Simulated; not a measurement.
In doubt: masses and optical values from hybrid runs of this build are listed as unsure (in some of the runs), which bears on the screening that GW takes from such a start.

System: GaAs (F-43m).

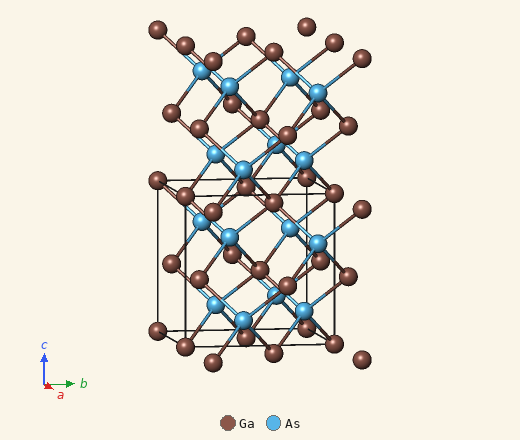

The structure (gallium brown, arsenic blue). Bonds to atoms that aren't drawn are left out. 2×1×2 conventional cells are drawn. Some periodic images of atoms are drawn too.

```xyz
2
Lattice="0.0000 2.8268 2.8268 2.8268 0.0000 2.8268 2.8268 2.8268 0.0000" Properties=species:S:1:pos:R:3 pbc="T T T"
Ga    0.0000    0.0000    0.0000
As    1.4134    1.4134    1.4134
```

The cell and positions come from the Crystallography Open Database and are kept as given unless a step says otherwise.

Gaps computed with an electronic-structure code without a self-energy: HSE06 1.47 eV.

What gap should G0W0 on HSE06 give (8×8×8 mesh, 405 empty bands, screening to 250 eV, hard PAW files)?

About 1.69 eV: on its mesh the run moves the gap from 1.42 eV by +0.27 eV. Bands and cutoff are finite, so the gap is not at the basis limit. The miss can reach some tenths of an eV and take either sign; the mesh is an error of its own. The many-body steps are scalar-relativistic: spin-orbit coupling is not in them.

Measured cost of the runs behind these results (HSE06, GaAs, 2 atoms), all on 1 × NVIDIA H100 80GB HBM3 (shared by up to 6 runs) with 3 threads of AMD EPYC 7R13 (Zen 3), shared host:

| run | k-mesh | cutoff | empty bands | screening cutoff | frequencies | wall time |
| --- | --- | --- | --- | --- | --- | --- |
| SCF and bands | 4×4×4 | 420 eV | – | – | – | 21 s |
| G0W0 | 8×8×8 | 1020 eV | 405 | 250 eV | contour deformation | 8.7 min |

[Paths, hosts, dates, memory and timing lines, banners, echoed tables and standing remarks are left out of the program output.]

[Logs are printed without paths, hosts, clocks, repeated set-up lines and the standing remarks that a program may print on its own settings, such as how far it seeks lower states.]

[Runs of the session that timed out or met a known fault of the program may be left out.]

[Cells called generated may have been cut or substituted from an entry of the Crystallography Open Database or the Materials Project.]

[Hosts, paths, dates, database ids (printed as entryN), source tags and the programs' standing remarks are cut or masked in the printed files.]
